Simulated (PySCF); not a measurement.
# CAM-B3LYP/6-31G run of C2H3BZn (SMILES C#C[BH][ZnH])

What is the vertical ionisation energy of C2H3BZn at CAM-B3LYP/6-31G? Input form: a Python script.

The results are computed with PySCF 2.14.0.

1 further run of the same task is left out (it didn't finish).

## (1) The system as given

The species is C2H3BZn (7 atoms), meant as a singlet with charge 0. SMILES: `C#C[BH][ZnH]`. Geometry: a GFN2-xTB relaxation, a rough one for these elements and not checked as a minimum.

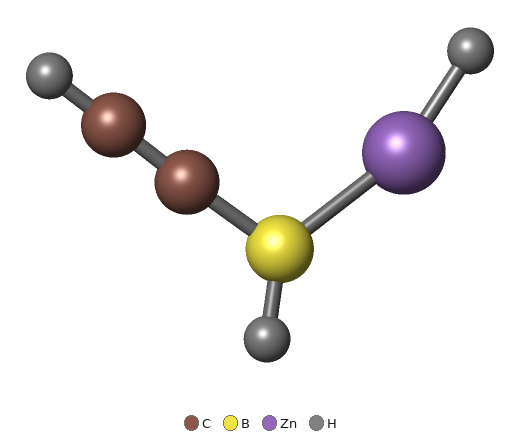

Viewed from a chosen angle; carbon brown, boron yellow, zinc purple, hydrogen grey.

## (2) The energy at CAM-B3LYP/6-31G

run.py reads:

```python
# C#C[BH][ZnH]
from pyscf import gto, dft

system = gto.M(
    atom='''
C     -1.899530     0.029420    -0.244170
C     -0.828060    -0.107930     0.306380
B      0.512540    -0.256490     0.937200
Zn     1.928520     0.181780    -0.483430
H     -2.832730     0.142050    -0.717440
H      0.532090    -0.577770     2.062170
H      2.587170     0.588930    -1.860710
''',
    charge=0,
    max_memory=1860,
    verbose=4,
    basis='6-31g',
)

ks = dft.RKS(system, xc='cam-b3lyp')
ks.grids.level = 4
ks.conv_tol = 1e-10
ks.kernel()
if not ks.converged:
    ks = ks.newton().run(ks.mo_coeff, ks.mo_occ)

etot = ks.e_tot
print('E = %.10f Eh' % etot)
```

Command:

```console
$ OMP_NUM_THREADS=1 python run.py
```

Log:

```text
PySCF version 2.14.0

[INPUT] num. atoms = 7
[INPUT] num. electrons = 50
[INPUT] charge = 0
[INPUT] spin (= nelec alpha-beta = 2S) = 0
[INPUT] symmetry False subgroup None
[INPUT] Mole.unit = angstrom
[INPUT] Symbol           X                Y                Z      unit          X                Y                Z       unit  Magmom
[INPUT]  1 C     -1.899530000000   0.029420000000  -0.244170000000 AA   -3.589591465395   0.055595742585  -0.461414427835 Bohr   0.0
[INPUT]  2 C     -0.828060000000  -0.107930000000   0.306380000000 AA   -1.564806614707  -0.203958140624   0.578974290044 Bohr   0.0
[INPUT]  3 B      0.512540000000  -0.256490000000   0.937200000000 AA    0.968560227885  -0.484695853690   1.771051323942 Bohr   0.0
[INPUT]  4 Zn     1.928520000000   0.181780000000  -0.483430000000 AA    3.644374625746   0.343514414923  -0.913550300398 Bohr   0.0
[INPUT]  5 H     -2.832730000000   0.142050000000  -0.717440000000 AA   -5.353083884839   0.268435595994  -1.355765110808 Bohr   0.0
[INPUT]  6 H      0.532090000000  -0.577770000000   2.062170000000 AA    1.005504373620  -1.091827062990   3.896936522294 Bohr   0.0
[INPUT]  7 H      2.587170000000   0.588930000000  -1.860710000000 AA    4.889042737691   1.112916406540  -3.516232297239 Bohr   0.0

nuclear repulsion = 159.663807705933
number of shells = 32
number of NR pGTOs = 168
number of NR cGTOs = 60
basis = 6-31g
ecp = {}

******** <class 'pyscf.dft.rks.RKS'> ********
method = RKS
initial guess = minao
damping factor = 0
level_shift factor = 0
DIIS = <class 'pyscf.scf.diis.CDIIS'>
diis_start_cycle = 1
diis_space = 8
diis_damp = 0
SCF conv_tol = 1e-10
SCF conv_tol_grad = None
SCF max_cycles = 50
direct_scf = True
direct_scf_tol = 1e-13
XC library pyscf.dft.libxc version 7.0.0
    S. Lehtola, C. Steigemann, M. J.T. Oliveira, and M. A.L. Marques.,  SoftwareX 7, 1–5 (2018)
XC functionals = cam-b3lyp
    T. Yanai, D. P. Tew, and N. C. Handy.,  Chem. Phys. Lett. 393, 51 (2004)
radial grids:
    Treutler-Ahlrichs [JCP 102, 346 (1995); DOI:10.1063/1.469408] (M4) radial grids

becke partition: Becke, JCP 88, 2547 (1988); DOI:10.1063/1.454033
pruning grids: <function nwchem_prune>
grids dens level: 4
symmetrized grids: False
atomic radii adjust function: <function treutler_atomic_radii_adjust>
small_rho_cutoff = 0
Set gradient conv threshold to 1e-05
Initial guess from minao.
tot grids = 162824
init E= -1881.81598489526
  HOMO = -0.2459152036201  LUMO = -0.130764401138568  gap/eV = 3.13341
cycle= 1 E= -1881.79782231306  delta_E= 0.0182  |g|= 0.291  |ddm|= 2.56
  HOMO = -0.272972251477747  LUMO = -0.0425969865621676  gap/eV = 6.26883
cycle= 2 E= -1881.80691398382  delta_E= -0.00909  |g|= 0.301  |ddm|= 0.68
  HOMO = -0.284007489368199  LUMO = -0.0505860073199593  gap/eV = 6.35172
cycle= 3 E= -1881.82367288309  delta_E= -0.0168  |g|= 0.0685  |ddm|= 0.303
  HOMO = -0.286446033657309  LUMO = -0.0504680228700116  gap/eV = 6.42129
cycle= 4 E= -1881.82458365078  delta_E= -0.000911  |g|= 0.0303  |ddm|= 0.0782
  HOMO = -0.28733961624203  LUMO = -0.0506115978166974  gap/eV = 6.44170
cycle= 5 E= -1881.82483385063  delta_E= -0.00025  |g|= 0.0108  |ddm|= 0.0427
  HOMO = -0.286869551350235  LUMO = -0.0500267136185775  gap/eV = 6.44482
cycle= 6 E= -1881.82485762037  delta_E= -2.38e-05  |g|= 0.00209  |ddm|= 0.00988
  HOMO = -0.286826074175593  LUMO = -0.0499087334971162  gap/eV = 6.44685
cycle= 7 E= -1881.82485864605  delta_E= -1.03e-06  |g|= 0.000352  |ddm|= 0.00311
  HOMO = -0.286887683683591  LUMO = -0.0499603262059809  gap/eV = 6.44712
cycle= 8 E= -1881.82485871005  delta_E= -6.4e-08  |g|= 9.18e-05  |ddm|= 0.000801
  HOMO = -0.286873218412771  LUMO = -0.0499344303876135  gap/eV = 6.44743
cycle= 9 E= -1881.82485871546  delta_E= -5.41e-09  |g|= 1.64e-05  |ddm|= 0.000209
  HOMO = -0.286875439013553  LUMO = -0.0499359281213847  gap/eV = 6.44745
cycle= 10 E= -1881.82485871582  delta_E= -3.58e-10  |g|= 6.12e-06  |ddm|= 4.7e-05
  HOMO = -0.286875273596528  LUMO = -0.0499354788216224  gap/eV = 6.44746
cycle= 11 E= -1881.82485871586  delta_E= -4.43e-11  |g|= 1.34e-06  |ddm|= 2.18e-05
  HOMO = -0.286875272544483  LUMO = -0.0499354702004999  gap/eV = 6.44746
Extra cycle  E= -1881.82485871587  delta_E= -6.82e-12  |g|= 1.17e-06  |ddm|= 3.73e-06
converged SCF energy = -1881.82485871587
E = -1881.8248587159 Eh
```

Run time: 16 s. Hardware: 1 thread of Arm Neoverse V2, shared host; peak memory 0.32 GiB.

## (3) The doublet cation at the same level

run.py reads:

```python
from pyscf import gto, dft

mol = gto.M(
    atom='''
C     -1.899530     0.029420    -0.244170
C     -0.828060    -0.107930     0.306380
B      0.512540    -0.256490     0.937200
Zn     1.928520     0.181780    -0.483430
H     -2.832730     0.142050    -0.717440
H      0.532090    -0.577770     2.062170
H      2.587170     0.588930    -1.860710
''',
    verbose=4,
    max_memory=1860,
    basis='6-31g',
    charge=1,
    spin=1,
)

myscf = dft.UKS(mol)
myscf.xc = 'cam-b3lyp'
myscf.grids.level = 4
myscf.conv_tol = 1e-10
myscf.kernel()
if not myscf.converged:
    myscf = myscf.newton().run(myscf.mo_coeff, myscf.mo_occ)

e_final = myscf.e_tot
print(f'total energy: {e_final:.8f} hartree')
```

Command:

```console
$ OMP_NUM_THREADS=1 python run.py
```

Log:

```text
PySCF version 2.14.0

[INPUT] num. atoms = 7
[INPUT] num. electrons = 49
[INPUT] charge = 1
[INPUT] spin (= nelec alpha-beta = 2S) = 1
[INPUT] symmetry False subgroup None
[INPUT] Mole.unit = angstrom
[INPUT] Symbol           X                Y                Z      unit          X                Y                Z       unit  Magmom
[INPUT]  1 C     -1.899530000000   0.029420000000  -0.244170000000 AA   -3.589591465395   0.055595742585  -0.461414427835 Bohr   0.0
[INPUT]  2 C     -0.828060000000  -0.107930000000   0.306380000000 AA   -1.564806614707  -0.203958140624   0.578974290044 Bohr   0.0
[INPUT]  3 B      0.512540000000  -0.256490000000   0.937200000000 AA    0.968560227885  -0.484695853690   1.771051323942 Bohr   0.0
[INPUT]  4 Zn     1.928520000000   0.181780000000  -0.483430000000 AA    3.644374625746   0.343514414923  -0.913550300398 Bohr   0.0
[INPUT]  5 H     -2.832730000000   0.142050000000  -0.717440000000 AA   -5.353083884839   0.268435595994  -1.355765110808 Bohr   0.0
[INPUT]  6 H      0.532090000000  -0.577770000000   2.062170000000 AA    1.005504373620  -1.091827062990   3.896936522294 Bohr   0.0
[INPUT]  7 H      2.587170000000   0.588930000000  -1.860710000000 AA    4.889042737691   1.112916406540  -3.516232297239 Bohr   0.0

nuclear repulsion = 159.663807705933
number of shells = 32
number of NR pGTOs = 168
number of NR cGTOs = 60
basis = 6-31g
ecp = {}

******** <class 'pyscf.dft.uks.UKS'> ********
method = UKS
initial guess = minao
damping factor = 0
level_shift factor = 0
DIIS = <class 'pyscf.scf.diis.CDIIS'>
diis_start_cycle = 1
diis_space = 8
diis_damp = 0
SCF conv_tol = 1e-10
SCF conv_tol_grad = None
SCF max_cycles = 50
direct_scf = True
direct_scf_tol = 1e-13
number electrons alpha = 25  beta = 24
XC library pyscf.dft.libxc version 7.0.0
    S. Lehtola, C. Steigemann, M. J.T. Oliveira, and M. A.L. Marques.,  SoftwareX 7, 1–5 (2018)
XC functionals = cam-b3lyp
    T. Yanai, D. P. Tew, and N. C. Handy.,  Chem. Phys. Lett. 393, 51 (2004)
radial grids:
    Treutler-Ahlrichs [JCP 102, 346 (1995); DOI:10.1063/1.469408] (M4) radial grids

becke partition: Becke, JCP 88, 2547 (1988); DOI:10.1063/1.454033
pruning grids: <function nwchem_prune>
grids dens level: 4
symmetrized grids: False
atomic radii adjust function: <function treutler_atomic_radii_adjust>
small_rho_cutoff = 0
Set gradient conv threshold to 1e-05
tot grids = 162824
init E= -1881.81598489526
[... the frontier-level lines of each cycle are left out ...]

cycle= 1 E= -1881.46408510394  delta_E= 0.352  |g|= 0.225  |ddm|= 1.79
cycle= 2 E= -1881.47878303024  delta_E= -0.0147  |g|= 0.243  |ddm|= 0.621
cycle= 3 E= -1881.50043244944  delta_E= -0.0216  |g|= 0.0333  |ddm|= 0.193
cycle= 4 E= -1881.50099285175  delta_E= -0.00056  |g|= 0.0219  |ddm|= 0.0539
cycle= 5 E= -1881.5012691179  delta_E= -0.000276  |g|= 0.00934  |ddm|= 0.0259
cycle= 6 E= -1881.50135575893  delta_E= -8.66e-05  |g|= 0.00421  |ddm|= 0.0137
cycle= 7 E= -1881.50139211195  delta_E= -3.64e-05  |g|= 0.00244  |ddm|= 0.00909
cycle= 8 E= -1881.50141053948  delta_E= -1.84e-05  |g|= 0.00135  |ddm|= 0.00765
cycle= 9 E= -1881.50141802241  delta_E= -7.48e-06  |g|= 0.000602  |ddm|= 0.00561
cycle= 10 E= -1881.50142060112  delta_E= -2.58e-06  |g|= 0.000297  |ddm|= 0.00365
cycle= 11 E= -1881.50142124752  delta_E= -6.46e-07  |g|= 0.000103  |ddm|= 0.00203
cycle= 12 E= -1881.50142133534  delta_E= -8.78e-08  |g|= 3.31e-05  |ddm|= 0.000736
cycle= 13 E= -1881.50142134273  delta_E= -7.39e-09  |g|= 9.72e-06  |ddm|= 0.00025
cycle= 14 E= -1881.50142134288  delta_E= -1.49e-10  |g|= 9.95e-06  |ddm|= 2.67e-05
cycle= 15 E= -1881.50142134295  delta_E= -7.32e-11  |g|= 3.86e-06  |ddm|= 1.58e-05
Extra cycle  E= -1881.50142134297  delta_E= -1.5e-11  |g|= 5.2e-06  |ddm|= 8.84e-06
converged SCF energy = -1881.50142134297  <S^2> = 0.77472087  2S+1 = 2.02457
total energy: -1881.50142134 hartree
```

It took 27 s on 1 thread of Arm Neoverse V2, shared host; peak memory 0.34 GiB.

## (4) Outcome

At CAM-B3LYP/6-31G:

| quantity | value |
| --- | --- |
| singlet C2H3BZn: total energy | -1881.82486 Eh |
| singlet C2H3BZn: dipole moment | 0.88 D |
| singlet C2H3BZn: HOMO energy | -7.81 eV |
| singlet C2H3BZn: LUMO energy | -1.36 eV |
| singlet C2H3BZn: HOMO–LUMO gap | 6.45 eV |
| doublet cation: total energy | -1881.50142 Eh |
| doublet cation: HOMO energy (highest over α and β) | -14.77 eV |
| doublet cation: LUMO energy (lowest over α and β) | -9.80 eV |
| doublet cation: ⟨S²⟩ | 0.775 |
| vertical ionisation energy (to the doublet cation) | 8.801 eV |

What this shows: Removing an electron at fixed nuclei costs 8.80 eV (203 kcal/mol). −ε(HOMO) before ionisation, 7.81 eV, is 0.99 eV below this ionisation energy. Mulliken charges (singlet C2H3BZn) run from -0.18 on C1 to +0.24 on H5; they depend strongly on the basis.
